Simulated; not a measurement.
# V_Sn-H2 in SnO2 (P4_2/mnm), charge +1, part 2 of 2

Aim: the structure, spin and electronic states of V_Sn-H2 in SnO2 (P4_2/mnm) with charge +1. The model is a cell of 72 host atoms with 1 Sn taken out and 2 H put in.

Plane-wave PAW DFT, PBEsol; relaxation and single points of a defect supercell at fixed charge in a uniform background.

So far: The starting structure; Relaxing the atoms, PBEsol.

In doubt: warnings of the run leave room for a lower electronic state (step 2), so energies may not be the lowest and differences between runs may mislead.

**2. Relaxing the atoms, PBEsol (continued)**

Level of this step: plane-wave PAW DFT, PBEsol; relaxation of all atoms of a defect supercell at fixed charge in a uniform background; PAW set soft_1.

The steps of the relaxation:

```csv
step,energy less that of the first step (eV),largest force component (eV/Å)
1,0.0000,2.0819
2,-1.6853,0.8165
3,-2.0650,0.9470
4,-2.1347,0.3251
5,-2.1803,0.1526
6,-2.2143,0.5624
7,-2.2292,0.0866
8,-2.2079,0.2561
9,-2.2329,0.0207
10,-2.2331,0.0074
```

Relaxation step 8 was tried and not accepted.

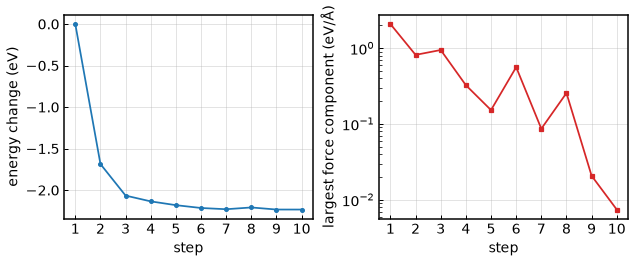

Energy and largest force along the relaxation.

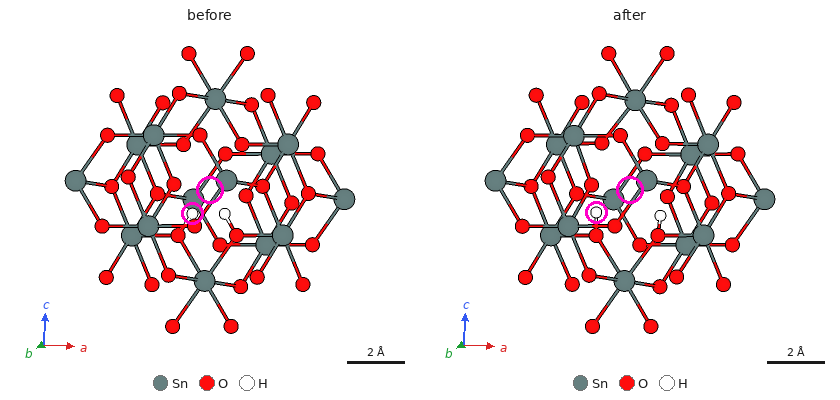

Before and after: the atoms that start within 5 Å of the centre. H72, which moves most, is ringed if it is among them. A ring with no atom in it marks the empty centre.

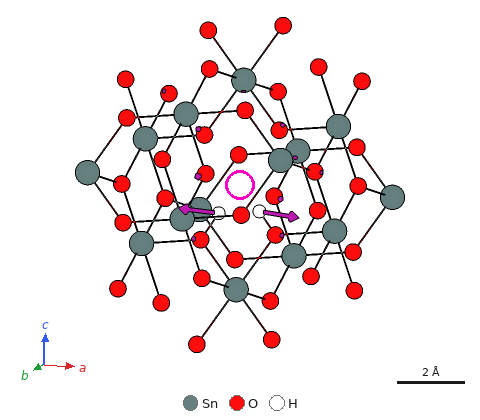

Displacements in the relaxation from the typed sites near the centre, exaggerated; the longest in the cell stands for 0.62 Å. A ring marks the centre wherever it is empty.

The atoms that moved most (Å, from the sites as typed, ahead of the random displacement):

```csv
atom,dx,dy,dz,length
H72,-0.593,-0.191,-0.010,0.623
H73,0.585,0.200,-0.009,0.619
O18,-0.067,0.095,-0.024,0.119
O34,-0.051,0.037,0.059,0.087
O68,0.045,-0.061,-0.032,0.082
O28,-0.064,-0.024,-0.002,0.068
O47,0.058,0.026,0.004,0.064
O53,0.011,-0.050,0.031,0.060
```

The largest force component ends at 0.0074 eV/Å, within the tolerance of 0.02 eV/Å. The energy fell by 2.23 eV, counted from the randomly displaced start.

The atoms nearest to the centre after the run:

```csv
atom,distance (Å)
H73,1.413
H72,1.421
O18,2.051
O68,2.054
O47,2.082
O28,2.089
O53,2.122
O34,2.155
```

Neighbours of the added atoms: H72: O28 1.00, O18 1.87, H73 2.27 Å; H73: O47 1.00, O68 1.88, H72 2.27 Å.

**3. Levels and charges at this geometry**

The relaxed structure is kept and the sampling changed to a 2×2×2 shifted mesh. This run also reports how far each state near the gap is spread, and the spin density at the nuclei.

The sampling is now a 2×2×2 shifted mesh.

qp1_M1.point/input.yaml reads:

```yaml
crystal:
  checkpoint: "../qp1_M1.relax_smeared.run"
  host: checkpoint
total_charge: 1
basis:
  ecutwfc: 420
  xc_grid: 2
hamiltonian:
  xc: pbesol
  pseudopotentials: { kind: paw, paw: { folder: soft_1 }, xc_functional: pbe }
kpoints:
  mp_grid: { grid: [2, 2, 2], shift: [0.5, 0.5, 0.5] }
magnetization:
  spin_polarized: true
  initial_magnetization: 1
  spin_locking: { lock_magnetization: hard }
scf:
  occupations: { method: fermi_dirac, width: 0.01 }
  max_iter: 60
output:
  forces: true
  eigenvalues: true
  charged_corrections:
    epsilon: [4.6, 4.6, 4.91]
    static_epsilon: [13.48, 13.48, 10.41]
    defect_position: [0.5, 0.5, 0.666667]
  eigenstates: { localisation: true }
  populations: true
  efg: {}
checkpoint:
  read: "../qp1_M1.relax_smeared.run"
  write: "../qp1_M1.point.run"
  compress: false
  write_wavefunctions: false
  write_every: 100000
```

Started as:

```console
> dft run input.yaml --threads 4 --pin off --max-ram 15073MiB --backend cpu --events-out ev --progress --plain --runs-dir out
```

Numbers of over 12 decimals in the logs are rounded to 6 here.

Log:

```text
[...]
crystal.checkpoint: the structure is that of <dir>, a `relax` run, at its step 10: its result, under pbesol at a charge of 1 e; 73 atoms read, 0 with a starting moment; crystal.structure_sha256 for this input is
Sn: output.efg is read without spin–orbit coupling, which moves field gradients at and beside such atoms by some per cent and up to a factor of two; PAW files take it under magnetization.noncollinear and magnetization.spin_orbit
[...]
Crystal: 73 atoms, lattice volume = 876.309 Å³
Basis set: ecut = 420 eV, 17113 PW (Γ), exchange–correlation on 128×128×144 points (8 copies of the dense FFT grid, shifted against one another)
Bands: 379, of which v1, the nominal top of the filled ones, is band 306 counted from 1 (305 counted from 0)
Symmetry: 1 space group operations
[...]
k-points: 4 of 8 (time reversal used)
[...]
Stability of the state it starts from, as read at its close in the collinear treatment: not read negative (Ritz values of 1 − χ₀K, real part plus size of imaginary part, from 0.35 to 0.50, by its mixing steps under no symmetry); [...]
Starting moments: Σ|m| = 1 μB on 73 of 73 sites; this step starts from the density that it was given
[...]
iter 1 solved again at ethr=8.33e-6 eV; its pass at ethr=3.10e-3 eV (dr2=5.09e-2 eV) is discarded
[...]
SCF iter  19: F=-163802.645196 eV  HF=-163802.645196 eV  |F-HF|=3.96e-9  |Δ(HF+E_count)|=   2.79e-9  Δρ=7.48e-7 (↑7.48e-7 ↓6.93e-7)  dr2=7.83e-9  dr2_m=2.33e-9  M=1.000 μB ∫|m|=2.465 μB  ethr=4.88e-12  ⟨swp⟩=3.0  Hψ=6412  notcnv=0
SCF 1 converged in 19 iterations: F = -163802.645196 eV  dr2 = 7.83e-9
[...]
SCF converged after 19 iterations
[...]
Magnetization: 1.0000 μB (306.0000 up, 305.0000 down)
Absolute magnetization: 2.4720 μB (∫|ρ↑−ρ↓|, with the PAW one-centre terms)
[...]
Per-site moments (μB) at R_I (Å): [(-0.000100357, 0.850927), (7.823414083799016e-7, 0.852095), (0.00231197, 0.854479), [... 70 left out ...]
Free energy (F): -163802.645196 eV
[...]
Internal energy: -163802.640731 eV  (E = F + TS)
E sigma→0 (E₀):  -163802.642963 eV
Entropy (-TS):   -0.004465 eV (-0.061 meV/atom)
Fermi energy:    8.426778 (↑ 8.451002, ↓ 8.426705) eV
[...]
--- Forces (eV/Å), atoms counted from 1 ---
  atom   1  Sn    -0.00932439     0.01232729    -0.01364680
  atom   2  Sn     0.02464876     0.00564386     0.01062777
  [... 15 atoms left out ...]
  atom  18  O     -0.00423081    -0.01618436     0.00621016
  [... 9 atoms left out ...]
  atom  28  O      0.00841672     0.00945469     0.00299234
  [... 5 atoms left out ...]
  atom  34  O      0.04276784     0.04841394    -0.01132953
  [... 12 atoms left out ...]
  atom  47  O     -0.00250346     0.01789837    -0.00044546
  [... 5 atoms left out ...]
  atom  53  O      0.02241169     0.00136125     0.02227589
  [... 2 atoms left out ...]
  atom  56  Sn    -0.03102426    -0.04288671     0.00437740
  [... 5 atoms left out ...]
  atom  62  Sn     0.00381242    -0.03102975    -0.02472905
  [... 5 atoms left out ...]
  atom  68  O     -0.00658872    -0.02253071    -0.01106091
  [... 3 atoms left out ...]
  atom  72  H     -0.00806534    -0.01828772     0.01497131
  atom  73  H     -0.00035705    -0.01350831    -0.00778916
  max |Σ_I F_I| component: 2.01e-5 eV/Å
--- PAW observables at the nuclei: V_zz in 10²¹ V/m², potentials from the cell's mean, atoms counted from 1 ---
  [... 34 lines on atoms farther from the defect left out ...]
  atom  18  O  V_zz =    -5.164290   η = 0.4793   by run symmetry: allowed
            electrostatic potential = -625.659252 V   contact ρ = 2150.829253 e/Å³   contact ρ_s (e/Å³): all electrons +0.131380, valence +0.678873
  [... 18 lines on atoms farther from the defect left out ...]
  atom  28  O  V_zz =   -12.180136   η = 0.4391   by run symmetry: allowed
[...]
atom  34  O  V_zz =    -9.426975   η = 0.2775   by run symmetry: allowed
[...]
atom  47  O  V_zz =   -12.080853   η = 0.4571   by run symmetry: allowed
[...]
atom  53  O  V_zz =    -5.299585   η = 0.2487   by run symmetry: allowed
[...]
atom  56  Sn V_zz =    -2.794082   η = 0.4212   by run symmetry: allowed
[...]
atom  62  Sn V_zz =    +7.061997   η = 0.1593   by run symmetry: allowed
[...]
atom  68  O  V_zz =    -3.847845   η = 0.4904   by run symmetry: allowed
[...]
atom  72  H  V_zz =    +2.994497   η = 0.1265   by run symmetry: allowed
[...]
atom  73  H  V_zz =    +2.994287   η = 0.1216   by run symmetry: allowed
[...]
F Makov-Payne    = n/a  (the rows are of the electrons' constant alone; dft place-levels tells what screens the charge)
[...]
--- Band table (eV; the first three rows and the last of 8) ---
[...]
[... further k-points left out ...]
--- Löwdin populations: 73 sites ---
  site symbol       q [e]    m [muB]
     0     Sn     12.2742    -0.0002
     1     Sn     12.2734    -0.0002
  [... 15 atoms left out ...]
    17      O      6.6250     0.3976
  [... 9 atoms left out ...]
    27      O      6.6960     0.0060
  [... 5 atoms left out ...]
    33      O      6.6002    -0.4401
  [... 12 atoms left out ...]
    46      O      6.6956     0.0121
  [... 5 atoms left out ...]
    52      O      6.6029     0.5024
  [... 2 atoms left out ...]
    55     Sn     12.2676    -0.0001
  [... 5 atoms left out ...]
    61     Sn     12.2594    -0.0005
  [... 5 atoms left out ...]
    67      O      6.6486     0.3389
  [... 3 atoms left out ...]
    71      H      0.6033    -0.0013
    72      H      0.6038    -0.0021
  spilling = 0.004839 (of n_electrons = 611.000000)
```

Wall time 20 min (4 threads of AMD EPYC 7571, shared host); peak memory 6.2 GiB.

In the SCF lines HF is the Harris–Foulkes energy and dr2 the Hartree energy of the density residual, in eV; the loop may stop once dr2 is under the threshold and the program's other checks hold. Hψ counts applications of the Hamiltonian.

Under PBEsol at a 2×2×2 shifted mesh the largest force component on this structure is 0.05 eV/Å.

States next to the filling edge at the first k-point, on the run's own zero (eigenstates.tsv). The participation number counts the atoms that a state is spread over, of 73; bands count from 0.

```
spin  band  energy (eV)  occupation  participation  largest share on  share
down   299        8.075        1.00           36.5               O60   0.07
down   300        8.110        1.00           30.5                O3   0.06
down   301        8.133        1.00           34.7               O48   0.06
down   302        8.159        1.00           18.6               O53   0.14
down   303        8.328        1.00            9.2               O68   0.25
down   304        8.368        1.00           10.5               O53   0.27
down   305        8.500        0.00            8.2               O18   0.25
down   306        8.613        0.00            7.7               O53   0.31
down   307       10.854        0.00           69.7              Sn55   0.02
down   308       12.252        0.00           49.0              Sn44   0.04
down   309       12.353        0.00           49.0              Sn62   0.05
  up   300        8.032        1.00           38.2               O51   0.06
  up   301        8.078        1.00           31.8               O59   0.06
  up   302        8.104        1.00           35.2               O41   0.06
  up   303        8.128        1.00           33.7                O3   0.07
  up   304        8.237        1.00            6.2               O34   0.37
  up   305        8.352        1.00           12.3               O34   0.26
  up   306        8.544        0.00            5.5               O34   0.41
  up   307       10.837        0.00           69.7              Sn55   0.02
  up   308       12.234        0.00           48.8              Sn44   0.04
  up   309       12.338        0.00           49.3              Sn62   0.05
  up   310       12.519        0.00           61.2              Sn67   0.04
```

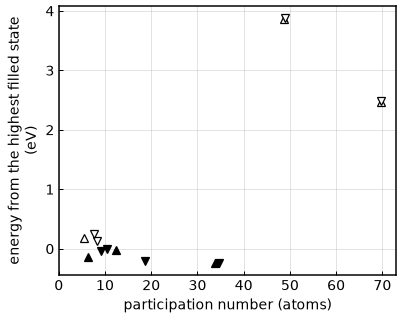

States next to the filling edge at the first k-point: energy against spread. Filled marks are occupied, open marks empty; triangles up and down are the spins.

Valence electrons by atom (Löwdin), nearest atoms first, with the excess over far atoms of the same element, which can also hold differences between inequivalent host sites (the log counts sites from 0):

```csv
atom,distance from the centre (Å),electrons,excess
H73,1.41,0.604,-
H72,1.42,0.603,-
O18,2.05,6.625,-0.155
O68,2.05,6.649,-0.131
O47,2.08,6.696,-0.084
O28,2.09,6.696,-0.084
O53,2.12,6.603,-0.177
O34,2.15,6.600,-0.180
```

The largest moments in the atoms' spheres: O53 0.43, O34 -0.37, O18 0.32, O68 0.27, O11 0.04, O42 0.04 μB.

From the caveats of place-levels on the PBEsol run of this state at a 2×2×2 shifted mesh, each cut to its opening words:

- charge +1 (1 μB): a band-filling correction moves a carrier to the host's band edge, which changes its energy by -0.297 eV

**4. Summary of results**

- charge: +1
- total moment: 1.00 μB, locked in the input
- energy gained in the first finished relaxation of this state as set up: 2.23 eV, from the start as set up
- largest displacement from the places given at the start: 0.62 Å
- atoms nearest to the centre: H 1.41, H 1.42, O 2.05, O 2.05, O 2.08, O 2.09, O 2.12 Å
- states at the filling edge: filled in part
- largest moment in an atom's sphere: 0.43 μB on O53

What this shows: At charge +1 the cell relaxes by 2.23 eV from its start (a figure that depends in part on that start) in its first finished relaxation; after the last one (PBEsol) atoms stand up to 0.62 Å from the places given at the start. place-levels (PBEsol) holds charge +1 at 1 μB, and puts (+1/0) at -0.01 eV (with band filling) above the valence top, with a gap of 0.92 eV. The energy fell by 2.233 eV from the randomly displaced start; against the sites as typed, H72 ends farthest off, by 0.62 Å. Against a neutral run at the same places, place-levels reads the difference in charge as narrow (1.32 Å where it is widest against the cell, wide from 1.65 Å); the carrier so read can be that of either run. Under PBEsol at a 2×2×2 shifted mesh, some levels at the filling edge are filled in part, under a smearing of 0.01 eV. Under PBEsol at a 2×2×2 shifted mesh, the place-levels run that reads this state adds a band-filling term of -0.30 eV, which it does where it finds carriers beyond a band edge of the host. Fixed occupations did not converge here, and a width of 0.01 eV did. What this leaves open: PBEsol makes the gap too small and tends to spread out bound carriers; spin–orbit coupling, which can matter with heavy atoms, is left out.

[Logs are printed without paths, hosts, clocks, repeated set-up lines and the standing remarks that a program may print on its own settings, such as how far it seeks lower states.]

[Hosts, paths, dates, database ids (printed as entryN), source tags and the programs' standing remarks are cut or masked in the printed files.]

[A defect's name tells the site on which it was built; relaxed atoms can leave that site.]

[For some hosts the program warned that the k-mesh of the response run may be too coarse for force constants and the static dielectric constant; such warnings are not shown here.]
